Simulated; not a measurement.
# TlBi2: elastic constants

The task, for TlBi2: find the equilibrium cell, relax to small forces and stress and compute the elastic constants.

Program: an electronic-structure code. Level of theory: DFT PBEsol, scalar-relativistic, plane waves, PAW. These are calculated values, not measurements.

**What was measured.**

Bismuth forms honeycomb layers with thallium between them, and the Bi–Bi distances within and between layers are nearly equal, which the source takes as a sign of three-dimensional character [1]. Rietveld refinement of powder X-ray data gives $a = 5.68 \pm 0.02$ Å and $c = 3.37 \pm 0.01$ Å [1].

The polycrystals were made with excess Tl to offset losses, annealed at 210 °C and quenched [1]. They are metallic, with a resistivity of about 103.7 $\mu\Omega$ cm at 300 K, of which about 40 $\mu\Omega$ cm is residual [1]. Bulk superconductivity sets in at 6.2 K [1].

With superconductivity suppressed at 2 T, the specific heat below 4 K gives a Sommerfeld coefficient of 8.63 mJ/(mol K$^2$) and a Debye temperature of 104 K, against 83 K from resistivity [1]. The electron–phonon coupling, $\lambda = 1.38$, is derived from the transition temperature and specific-heat jump, with $\mu^* = 0.121$ adopted from earlier work [1]. Taken at face value, it puts the measured Sommerfeld coefficient at about 2.4 times the bare band value.

Sources

[1] "Superconductivity in TlBi$_2$ with a large Kadowaki-Woods ratio" (2022, arXiv:2204.04863)

The values used for the comparison:

“Superconductivity in TlBi2 with a large Kadowaki-Woods ratio”, 2022, arxiv:2204.04863 reports, for a ceramic of TlBi2: debye temperature 104 K; lattice constant a 5.68 ± 0.02 Å; lattice constant c 3.37 ± 0.01 Å.

The results are compared with them further down.

## Step 1: The system as given

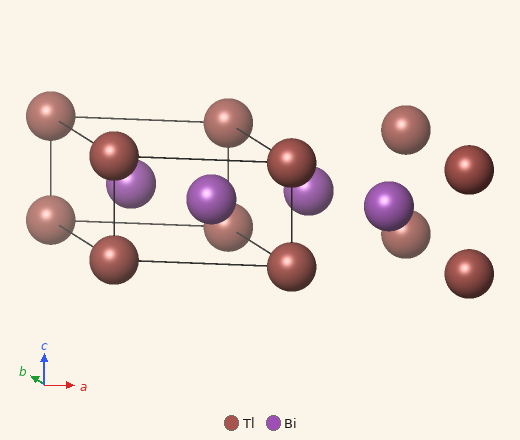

The starting structure, seen slightly off an axis (thallium brown, bismuth purple). 2×1×1 cells are drawn. Atoms on the faces are drawn again on the opposite ones.

Structure file:

```
Tl Bi
1.0
     5.70866    0.00000    0.00000
    -2.85433    4.94385    0.00000
     0.00000    0.00000    3.39376
Tl Bi
1 2
Direct
  0.00000 0.00000 0.00000
  0.66667 0.33333 0.50000
  0.33333 0.66667 0.50000
```

Source of the structure: the Materials Project (structure only).

## Step 2: Probe: one point at the start

The input, input.yaml:

```yaml
crystal:
  lattice:
    - [5.7086645028, 0.0, 0.0]
    - [-2.8543322514, 4.9438484811, 0.0]
    - [0.0, 0.0, 3.39375558]
  atoms:
    - { symbol: Tl, position: [0.0, 0.0, 0.0] }
    - { symbol: Bi, position: [0.66666667, 0.33333333, 0.5] }
    - { symbol: Bi, position: [0.33333333, 0.66666667, 0.5] }
basis:
  ecutwfc: 420
kpoints:
  mp_grid: { grid: [6, 6, 6] }
hamiltonian:
  xc: pbesol
scf:
  occupations: { method: gaussian, width: 0.1 }
output:
  forces: true
  stress: true
  eigenvalues: true
```

Started as:

```console
$ dft run input.yaml --threads 2 --pin off --max-ram 5120MiB --backend cpu --events-out ev --progress --plain --runs-dir out
```

Output (excerpt; [...] marks lines left out):

```text
Warning: RAYON_NUM_THREADS=2 ignored (pool sized by the plan → 2); use --threads N
[...]
Pseudopotentials: kind: paw
Pseudopotential: Tl, paw, valence charge 13, recommended cutoff 420 eV (normal), Tl.paw
Pseudopotential: Bi, paw, valence charge 15, recommended cutoff 420 eV (normal), Bi.paw
Functional definition: PBEsol
[...]
Crystal: 3 atoms, lattice volume = 95.781 Å³
Basis set: ecut = 420 eV, 1883 PW (Γ), exchange–correlation on 80×80×48 points (8 copies of the dense FFT grid, shifted against one another)
Bands: 26, of which v1, the nominal top of the filled ones, is band 22 counted from 1 (21 counted from 0)
Symmetry: 24 space group operations
Space group: P6/mmm (ITA 191), of the structure as read, at distance tolerance 4.6e-5 Å
[...]
SCF iter   6: F=-35779.719876 eV  HF=-35779.719876 eV  |F-HF|=1.16e-9  |Δ(HF+E_count)|=   8.52e-9  Δρ=2.84e-6  dr2=6.97e-9  ethr=2.33e-10  ⟨swp⟩=7.7  Hψ=3720  notcnv=0
[...]
SCF converged after 6 iterations
Free energy (F): -35779.719876 eV
[...]
E sigma→0 (E₀):  -35779.713939 eV
Entropy (-TS):   -0.011875 eV (-3.958 meV/atom)
Fermi energy:    10.536949 eV
[...]
--- Forces (eV/Å), atoms counted from 1 ---
  atom   1  Tl    -0.00000000     0.00000000     0.00000000
  atom   2  Bi    -0.00000000    -0.00000000     0.00000000
  atom   3  Bi    -0.00000000     0.00000000     0.00000000
[...]
--- Stress (GPa, compression-positive) ---
       -1.552991       0.000000       0.000000
       -0.000000      -1.552991       0.000000
        0.000000       0.000000      -1.977816
  P = ⅓ Tr σ = -1.6946 GPa (-16.946 kbar)
--- Band table (eV; the first three rows and the last of 28) ---
[... band rows left out ...]
[...]
```

It took 2.2 s on 2 threads of Arm Neoverse V1, shared host; peak memory 0.38 GiB.

The probe gives pressure -1.7 GPa, largest force 0.00 eV/Å, gap on this mesh none (metal). By this gap the next run takes a mesh of 9×9×12.

## Step 3: Relaxing cell and atoms

input.yaml: that of step 2 with these lines changed.

```diff
@@ -12,3 +12,3 @@
 kpoints:
-  mp_grid: { grid: [6, 6, 6] }
+  mp_grid: { grid: [9, 9, 12] }
 hamiltonian:
@@ -21 +21,10 @@
   eigenvalues: true
+  write_density: true
+  write_potential: true
+  elf: true
+  volumetric_format: npy
+relax:
+  adjacent_minimum: "off"
+  f_tol: 0.005
+  max_steps: 80
+  cell: { stress_tol: 0.05 }
```

Started as:

```console
$ dft run input.yaml --threads 2 --pin off --max-ram 5120MiB --backend cpu --events-out ev --progress --plain --runs-dir out
```

Output:

```text
Warning: RAYON_NUM_THREADS=2 ignored (pool sized by the plan → 2); use --threads N
Engine: dft, aarch64-unknown-linux-gnu
[... 4 set-up lines as earlier in the session ...]
  exchange = pbesol_x
  correlation = pbesol_c
Crystal: 3 atoms, lattice volume = 95.781 Å³
Basis set: ecut = 420 eV, 1883 PW (Γ), exchange–correlation on 80×80×48 points (8 copies of the dense FFT grid, shifted against one another)
Bands: 26, of which v1, the nominal top of the filled ones, is band 22 counted from 1 (21 counted from 0)
[... 2 set-up lines as earlier in the session ...]
k-points: 84 of 972
Non-local potential: Tl, projectors of the file, l = 0: 2, l = 1: 2, l = 2: 2, l = 3: 1
Non-local potential: Bi, projectors of the file, l = 0: 2, l = 1: 2, l = 2: 2, l = 3: 2
PAW form: soft (Blöchl's): semilocal exchange-correlation on the pseudo side does not see the compensation charge
PAW frozen core: Tl, regenerated for the run's functional, and the local potential with it (the file was generated under x = pbe(κ = 0.804, μ = 0.2195149727645171), c = pbe(β = 0.06672455060314922))
PAW frozen core: Bi, regenerated for the run's functional, and the local potential with it (the file was generated under x = pbe(κ = 0.804, μ = 0.2195149727645171), c = pbe(β = 0.06672455060314922))
PAW one-centre angular grid: Tl, 590 points (default); XC on 64 Gauss nodes
PAW one-centre angular grid: Bi, 590 points (default); XC on 64 Gauss nodes
Initial density: superposition of atomic densities (neutral atoms: chi_scale 0, normalization atom), corrected by the library's trained network
Initial wavefunctions: pseudopotential atomic-orbital guess
Functional: x = pbesol(κ = 0.804, μ = 0.12345679012345678), c = pbesol(β = 0.046)
SCF iter   1: F=—  HF=-35779.752619 eV  |F-HF|=—  |Δ(HF+E_count)|=         —  Δρ=1.88e-3  dr2=3.69e-3  ethr=1.77e-3  ⟨swp⟩=6.2  Hψ=10005  notcnv=0
preconditioner: auto → Kerker (q_TF=auto, 2.387 Å⁻¹)  [metal: Δε(μ)=0.046 eV  Ē_g=17.310 eV  σ=0.100 eV  W_gap=0.25  n_scr=26 (ndim 8)  ℏωp=24.9 eV  f_vac=0.000  D(μ)=1.41/eV (n_scr^D=6)]
SCF iter   2: F=—  HF=-35779.749870 eV  |F-HF|=—  |Δ(HF+E_count)|=   2.75e-3  Δρ=1.00e-3  dr2=1.08e-3  ethr=8.58e-6  ⟨swp⟩=2.2  Hψ=4428  notcnv=0
SCF iter   3: F=—  HF=-35779.749625 eV  |F-HF|=—  |Δ(HF+E_count)|=   2.44e-4  Δρ=2.81e-4  dr2=7.08e-5  ethr=2.51e-6  ⟨swp⟩=2.0  Hψ=3974  notcnv=0
SCF iter   4: F=—  HF=-35779.749614 eV  |F-HF|=—  |Δ(HF+E_count)|=   1.17e-5  Δρ=1.32e-4  dr2=2.28e-5  ethr=1.65e-7  ⟨swp⟩=2.5  Hψ=4059  notcnv=0
SCF iter   5: F=—  HF=-35779.749612 eV  |F-HF|=—  |Δ(HF+E_count)|=   1.25e-6  Δρ=2.82e-5  dr2=1.08e-6  ethr=5.31e-8  ⟨swp⟩=2.7  Hψ=3117  notcnv=0
SCF iter   6: F=-35779.749612 eV  HF=-35779.749612 eV  |F-HF|=1.19e-8  |Δ(HF+E_count)|=   2.00e-7  Δρ=3.92e-6  dr2=2.19e-8  ethr=2.33e-10  ⟨swp⟩=9.2  Hψ=17806  notcnv=0
SCF 1 converged in 6 iterations: F = -35779.749612 eV  dr2 = 2.19e-8
relax step   1: F+E_penalty+E_count = -35779.74961222 eV  Δ(F+E_penalty+E_count) = +0.000e0 eV  max|allowed force component| = 2.220e-16 eV/Å  Δτ_max = 0.0000 Å  P = -1.837 GPa  Ω = 95.781 Å³  (6 SCF iters, dr2 threshold 1.00e-7 eV, accepted)
Crystal: 3 atoms, lattice volume = 91.190 Å³
Basis set: ecut = 420 eV, 1799 PW (Γ), exchange–correlation on 80×80×48 points (8 copies of the dense FFT grid, shifted against one another)
Initial density: handed on by an earlier stage of this run
Initial wavefunctions: those handed on with the density
iter 1 solved again at ethr=6.90e-6 eV; its pass at ethr=3.10e-3 eV (dr2=2.97e-3 eV) is discarded
SCF iter   1: F=—  HF=-35779.775706 eV  |F-HF|=—  |Δ(HF+E_count)|=         —  Δρ=1.01e-3  dr2=3.18e-3  ethr=6.90e-6  ⟨swp⟩=2.9  Hψ=14291  notcnv=0
preconditioner: auto → Kerker (q_TF=auto, 2.407 Å⁻¹)  [metal: Δε(μ)=0.025 eV  Ē_g=17.496 eV  σ=0.100 eV  W_gap=0.14  n_scr=26 (ndim 8)  ℏωp=25.5 eV  f_vac=0.000  D(μ)=1.51/eV (n_scr^D=6)]
SCF iter   2: F=—  HF=-35779.775223 eV  |F-HF|=—  |Δ(HF+E_count)|=   4.83e-4  Δρ=6.63e-4  dr2=1.53e-3  ethr=6.90e-6  ⟨swp⟩=1.1  Hψ=2191  notcnv=0
SCF iter   3: F=—  HF=-35779.774759 eV  |F-HF|=—  |Δ(HF+E_count)|=   4.64e-4  Δρ=1.07e-4  dr2=2.97e-5  ethr=3.56e-6  ⟨swp⟩=2.0  Hψ=2555  notcnv=0
SCF iter   4: F=—  HF=-35779.774733 eV  |F-HF|=—  |Δ(HF+E_count)|=   2.61e-5  Δρ=4.10e-5  dr2=1.75e-6  ethr=6.90e-8  ⟨swp⟩=2.0  Hψ=2580  notcnv=0
SCF iter   5: F=-35779.774733 eV  HF=-35779.774733 eV  |F-HF|=5.37e-8  |Δ(HF+E_count)|=   1.55e-7  Δρ=9.03e-6  dr2=1.26e-7  ethr=6.98e-10  ⟨swp⟩=11.4  Hψ=18056  notcnv=0
SCF 2 converged in 5 iterations: F = -35779.774733 eV  dr2 = 1.26e-7
  Residual-converged pass: ⟨swp⟩=1.0  Hψ=2520  notcnv=0  max |occ|·‖R‖ = 7.1e-9 eV (tolerance 1.0e-8 eV)  dr2=1.26e-7  dr2_onsite=3.78e-9  max |Δocc| = 5.0e-10
relax step   2: F+E_penalty+E_count = -35779.77473301 eV  Δ(F+E_penalty+E_count) = -2.512e-2 eV  max|allowed force component| = 3.577e-16 eV/Å  Δτ_max = 0.0000 Å  P = +0.341 GPa  Ω = 91.190 Å³  energy of the carried Pulay correction = +8.896e-4 eV  (5 SCF iters, dr2 threshold 3.00e-7 eV, accepted)
Crystal: 3 atoms, lattice volume = 91.851 Å³
iter 1 solved again at ethr=6.57e-8 eV; its pass at ethr=3.10e-3 eV (dr2=2.83e-5 eV) is discarded
SCF iter   1: F=—  HF=-35779.775357 eV  |F-HF|=—  |Δ(HF+E_count)|=         —  Δρ=1.10e-4  dr2=2.65e-5  ethr=6.57e-8  ⟨swp⟩=3.0  Hψ=13502  notcnv=0
preconditioner: auto → Kerker (q_TF=auto, 2.404 Å⁻¹)  [metal: Δε(μ)=0.006 eV  Ē_g=17.483 eV  σ=0.100 eV  W_gap=0.03  n_scr=26 (ndim 8)  ℏωp=25.4 eV  f_vac=0.000  D(μ)=1.58/eV (n_scr^D=6)]
SCF iter   2: F=—  HF=-35779.775354 eV  |F-HF|=—  |Δ(HF+E_count)|=   3.58e-6  Δρ=6.83e-5  dr2=1.22e-5  ethr=6.16e-8  ⟨swp⟩=1.0  Hψ=2184  notcnv=0
SCF iter   3: F=—  HF=-35779.775350 eV  |F-HF|=—  |Δ(HF+E_count)|=   3.49e-6  Δρ=1.04e-5  dr2=3.43e-7  ethr=2.85e-8  ⟨swp⟩=2.1  Hψ=2598  notcnv=0
SCF iter   4: F=-35779.775350 eV  HF=-35779.775350 eV  |F-HF|=9.78e-9  |Δ(HF+E_count)|=   6.28e-8  Δρ=3.58e-6  dr2=1.81e-8  ethr=6.98e-10  ⟨swp⟩=10.6  Hψ=16509  notcnv=0
SCF 3 converged in 4 iterations: F = -35779.775350 eV  dr2 = 1.81e-8
relax step   3: F+E_penalty+E_count = -35779.77535027 eV  Δ(F+E_penalty+E_count) = -6.173e-4 eV  max|allowed force component| = 2.405e-16 eV/Å  Δτ_max = 0.0000 Å  P = -0.016 GPa  Ω = 91.851 Å³  energy of the carried Pulay correction = +7.586e-4 eV  (4 SCF iters, dr2 threshold 3.00e-7 eV, accepted)
Crystal: 3 atoms, lattice volume = 91.826 Å³
iter 1 solved again at ethr=1.69e-8 eV; its pass at ethr=3.10e-3 eV (dr2=7.26e-6 eV) is discarded
SCF iter   1: F=—  HF=-35779.775382 eV  |F-HF|=—  |Δ(HF+E_count)|=         —  Δρ=3.23e-5  dr2=3.22e-6  ethr=1.69e-8  ⟨swp⟩=3.1  Hψ=13022  notcnv=0
preconditioner: auto → Kerker (q_TF=auto, 2.404 Å⁻¹)  [metal: Δε(μ)=0.060 eV  Ē_g=17.485 eV  σ=0.100 eV  W_gap=0.31  n_scr=26 (ndim 8)  ℏωp=25.4 eV  f_vac=0.000  D(μ)=1.59/eV (n_scr^D=6)]
SCF iter   2: F=—  HF=-35779.775382 eV  |F-HF|=—  |Δ(HF+E_count)|=   3.78e-7  Δρ=2.18e-5  dr2=1.55e-6  ethr=7.49e-9  ⟨swp⟩=1.1  Hψ=2190  notcnv=0
SCF iter   3: F=—  HF=-35779.775382 eV  |F-HF|=—  |Δ(HF+E_count)|=   4.79e-7  Δρ=3.49e-6  dr2=1.92e-8  ethr=3.61e-9  ⟨swp⟩=2.0  Hψ=2561  notcnv=0
SCF iter   4: F=-35779.775382 eV  HF=-35779.775382 eV  |F-HF|=9.46e-11  |Δ(HF+E_count)|=   2.94e-9  Δρ=1.23e-6  dr2=1.51e-9  ethr=3.30e-11  ⟨swp⟩=8.2  Hψ=13633  notcnv=0
SCF 4 converged in 4 iterations: F = -35779.775382 eV  dr2 = 1.51e-9
relax step   4: F+E_penalty+E_count = -35779.77538166 eV  Δ(F+E_penalty+E_count) = -3.139e-5 eV  max|allowed force component| = 2.159e-16 eV/Å  Δτ_max = 0.0000 Å  P = -0.004 GPa  Ω = 91.826 Å³  energy of the carried Pulay correction = +7.633e-4 eV  (4 SCF iters, dr2 threshold 1.42e-8 eV, accepted)
Initial wavefunctions: pseudopotential atomic-orbital guess (no wavefunctions were taken with the density)
iter 1 solved again at ethr=1.31e-7 eV; its pass at ethr=3.10e-3 eV (dr2=5.63e-5 eV) is discarded
SCF iter   1: F=—  HF=-35779.774591 eV  |F-HF|=—  |Δ(HF+E_count)|=         —  Δρ=5.95e-5  dr2=6.24e-7  ethr=1.31e-7  ⟨swp⟩=3.3  Hψ=16820  notcnv=0
preconditioner: auto → Kerker (q_TF=auto, 2.404 Å⁻¹)  [metal: Δε(μ)=0.059 eV  Ē_g=17.485 eV  σ=0.100 eV  W_gap=0.30  n_scr=26 (ndim 8)  ℏωp=25.4 eV  f_vac=0.000  D(μ)=1.59/eV (n_scr^D=6)]
SCF iter   2: F=—  HF=-35779.774588 eV  |F-HF|=—  |Δ(HF+E_count)|=   3.03e-6  Δρ=3.06e-5  dr2=1.43e-7  ethr=1.45e-9  ⟨swp⟩=2.6  Hψ=3907  notcnv=0
SCF iter   3: F=—  HF=-35779.774588 eV  |F-HF|=—  |Δ(HF+E_count)|=   9.10e-8  Δρ=4.07e-6  dr2=3.71e-9  ethr=3.31e-10  ⟨swp⟩=3.0  Hψ=4593  notcnv=0
SCF iter   4: F=—  HF=-35779.774588 eV  |F-HF|=—  |Δ(HF+E_count)|=   1.57e-9  Δρ=2.49e-7  dr2=6.71e-11  ethr=8.64e-12  ⟨swp⟩=2.0  Hψ=3136  notcnv=0
SCF iter   5: F=-35779.774588 eV  HF=-35779.774588 eV  |F-HF|=0.00e0  |Δ(HF+E_count)|=  1.53e-10  Δρ=7.74e-8  dr2=9.35e-12  ethr=1.00e-12  ⟨swp⟩=6.8  Hψ=11533  notcnv=0
SCF 5 converged in 5 iterations: F = -35779.774588 eV  dr2 = 9.35e-12
relax step   5: F+E_penalty+E_count = -35779.77458788 eV  Δ(F+E_penalty+E_count) = +7.938e-4 eV  max|allowed force component| = 2.159e-16 eV/Å  Δτ_max = 0.0000 Å  P = -0.003 GPa  Ω = 91.826 Å³  stress off target by 2.38e-2 GPa  SCF on the basis re-selected at this cell (its energy is not comparable with the rows above)  (5 SCF iters)
basis re-selected at this cell: Δ(F+E_penalty+E_count) = +7.938e-4 eV, ΔP = +0.001 GPa vs the last step (what re-selecting the basis moved, of the pressure what is left beyond the Pulay correction that the steps carried, after the strain that the cell walked since its last selection, with what the two solves' SCF thresholds leave and, on support functions, any second-order correction that the steps lacked; it is no measure of the basis error at this ecutwfc). This SCF's stress stands 2.38e-2 GPa from its target on what of the cell is left free (relax.cell.stress_tol is 5.00e-2 GPa) and its largest allowed force component is 2.16e-16 eV/Å (relax.f_tol is 5.00e-3 eV/Å): within both
SCF converged after 5 iterations
Free energy (F): -35779.774588 eV
Harris-Foulkes:  -35779.774588 eV  (|F-HF|=0.00e0)
Internal energy: -35779.766616 eV  (E = F + TS)
E sigma→0 (E₀):  -35779.770602 eV
Entropy (-TS):   -0.007972 eV (-2.657 meV/atom)
Fermi energy:    11.013803 eV
--- Per-component energies (eV) ---
  E_band       = -167.685736
  E_kinetic    = 938.740347
  E_local      = -3726.555744  (includes V_loc(G=0)·N_el)
  E_nonlocal   = 1442.513813
  E_hartree    = 1227.813309
  E_xc         = -530.147009
  E_vxc        = -431.455345  (∫ρ·V_xc dr)
  E_paw        = -31035.454564  (= ΣΔE_a)
  E_vpaw       = -846.554493  (= ΣTr[D̂ρ^β])
  E_aug_tail   = -0.000883  (compensation charges beyond the density's cutoff)
  E_ewald      = -4096.893655
  E_core_change = 0.217769  (= ΣΔE_core)
  E_smearing   = -0.007972  (= −TS)
  E_closure    = 0.000000  (closes the sum)
  Σ components = -35779.774588   (vs F -35779.774588, Δ=0.00e0)
--- Forces (eV/Å), atoms counted from 1 ---
  atom   1  Tl     0.00000000     0.00000000     0.00000000
  atom   2  Bi     0.00000000    -0.00000000     0.00000000
  atom   3  Bi     0.00000000     0.00000000     0.00000000
  max |Σ_I F_I| component: 1.85e-17 eV/Å
--- Stress (GPa, compression-positive) ---
        0.007152       0.000000       0.000000
       -0.000000       0.007152       0.000000
        0.000000       0.000000      -0.023775
  P = ⅓ Tr σ = -0.0032 GPa (-0.032 kbar)
--- Band table (eV; the first three rows and the last of 84) ---
  k-point 0: bands = ["-11.9764", "-11.8686", "-11.8582", "-11.8582", "-11.7817", "-11.7817", "-11.7673", "-11.7673", "-11.7261", "-11.7261", "-2.0471", "-0.7221", "-0.4003", "-0.4003", "-0.2168", "-0.2168", "1.0737", "4.9655", "7.7413", "7.7413", "9.0107", "9.0107", "13.5196", "16.8253", "17.7633", "17.7633"]
  k-point 1: bands = ["-11.9612", "-11.8577", "-11.8577", "-11.8521", "-11.7874", "-11.7874", "-11.7668", "-11.7668", "-11.7309", "-11.7309", "-1.9631", "-0.6767", "-0.3957", "-0.3957", "-0.2375", "-0.2375", "1.1515", "5.0228", "7.8202", "7.8202", "9.1284", "9.1284", "12.5691", "15.8764", "17.7199", "17.7199"]
  k-point 2: bands = ["-11.9196", "-11.8562", "-11.8562", "-11.8069", "-11.8029", "-11.8029", "-11.7656", "-11.7656", "-11.7437", "-11.7437", "-1.7164", "-0.5521", "-0.3834", "-0.3834", "-0.2931", "-0.2931", "1.3803", "5.1824", "8.0483", "8.0483", "9.4757", "9.4757", "10.9094", "14.0604", "17.0913", "17.4015"]
  k-point 83: bands = ["-11.9172", "-11.8753", "-11.8345", "-11.8345", "-11.8320", "-11.8320", "-11.7885", "-11.6880", "-11.6532", "-11.6532", "-0.6047", "-0.6047", "-0.3383", "-0.3383", "-0.0722", "1.1777", "1.1777", "6.3381", "7.1829", "7.1829", "7.2626", "11.6610", "11.6610", "12.3316", "14.2562", "14.2562"]
--- Relaxed structure (4 steps of the walk, 4 accepted, 1 SCFs on fresh bases) ---
  F+E_penalty+E_count = -35779.77458788 eV   max|allowed force component| = 2.159e-16 eV/Å   (the final SCF, on the basis selected at the relaxed cell)
  cell:  # Å, volume = 91.8260 Å³
    - [5.650237668850449, 0.0, 0.0]
    - [-2.8251188344252247, 4.8932493586442565, 0.0]
    - [0.0, 0.0, 3.321249882220588]
  atoms:
    - { symbol: Tl, position: [9.38899839830206e-35, 8.656908352306782e-35, 0.0] }
    - { symbol: Bi, position: [0.6666666666666666, 0.33333333333333326, 0.49999999999999994] }
    - { symbol: Bi, position: [0.33333333333333326, 0.6666666666666665, 0.49999999999999994] }
```

It took 33 s on 2 threads of Arm Neoverse V1, shared host; peak memory 0.49 GiB.

The steps of the relaxation:

```
step  E - E(step 1) (eV/cell)  largest force component (eV/Å)  pressure (GPa)  volume (Å³)
   1                   0.0000                          0.0000           -1.84        95.78
   2                  -0.0251                          0.0000            0.34        91.19
   3                  -0.0257                          0.0000           -0.02        91.85
   4                  -0.0258                          0.0000            0.00        91.83
   5                  -0.0250                          0.0000            0.00        91.83
```

Step 1 is the start. Step 5 repeats the geometry before it on a plane-wave basis chosen anew for that cell, so its energy need not be comparable with the rows above.

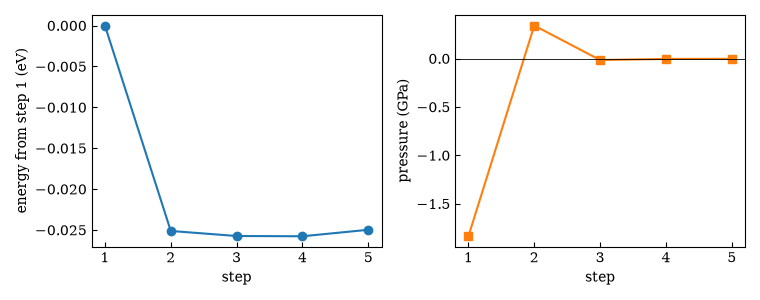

Energy and pressure along the relaxation.

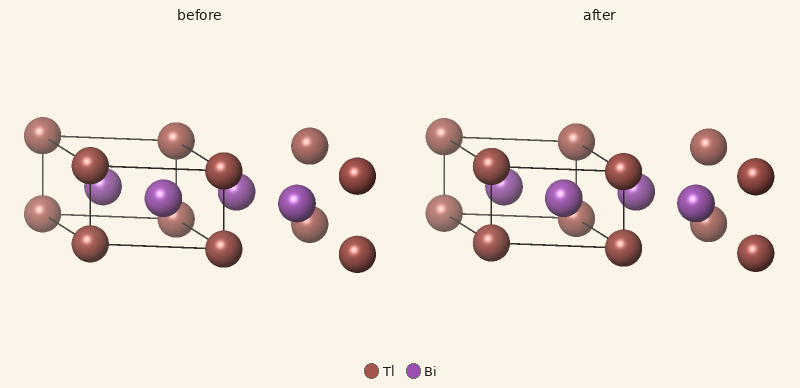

Before and after, at one scale. The change is too small to see at this scale.

|  | before | after | change |
| --- | --- | --- | --- |
| a (Å) | 5.709 | 5.650 | -1.0 % |
| b (Å) | 5.709 | 5.650 | -1.0 % |
| c (Å) | 3.394 | 3.321 | -2.1 % |
| volume (Å³/atom) | 31.93 | 30.61 | -4.1 % |
| shortest distance (Å) | 3.296 | 3.262 | -1.0 % |
| space group (0.01 Å) | P6/mmm | P6/mmm | same |

The run keeps the 24 symmetry operations of the start, so it could not have lowered the symmetry.

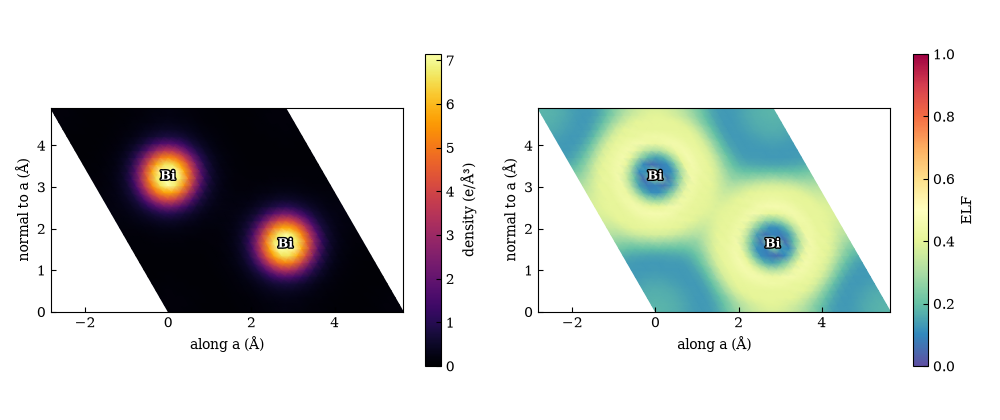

Density (left) and ELF (right) in a lattice plane of the grid's cell (edges 5.65 and 5.65 Å, at 0.500 of the third edge), which holds Bi. Only atoms in the plane are labelled. Both are smooth fields of the valence electrons: close to the nuclei they are not physical.

[end of part 1 of 3]
